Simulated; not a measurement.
# Relaxation around Pb on the Si site in Si₃N₄

Pb on the Si site in Si₃N₄, a crystal with space group P6₃/m: charge state +1, in a supercell of 126 atoms whose total spin moment was set to 3 μB. The atoms were relaxed with PBEsol.

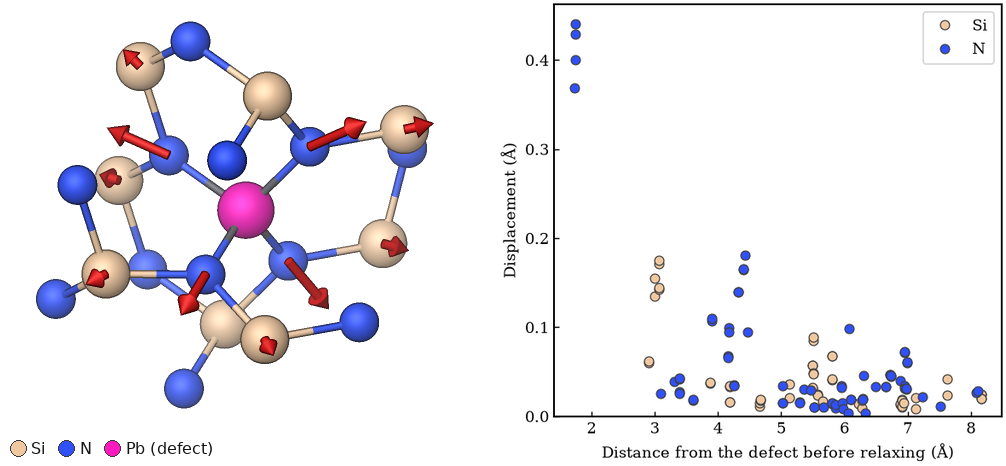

Left: the surroundings of the defect before relaxing, with arrows 3 times as long as the displacements. Right: how far each other atom moves.

The nearest neighbours of the Pb atom are four N. Their distance from it grows from 1.74 to 2.14 Å on average. The largest displacement of another atom is 0.44 Å; beyond 4.4 Å, half the shortest distance between a defect and its periodic image, no atom moves by more than 0.19 Å.

Measured cost: 8 min on 4 threads of Intel Xeon Platinum 8559C (Emerald Rapids), shared host (relaxation of atoms, PBEsol, spin-polarised, Si53PbN72, 126 atoms, charge +1, k-mesh 1×1×1, cutoff 420 eV).
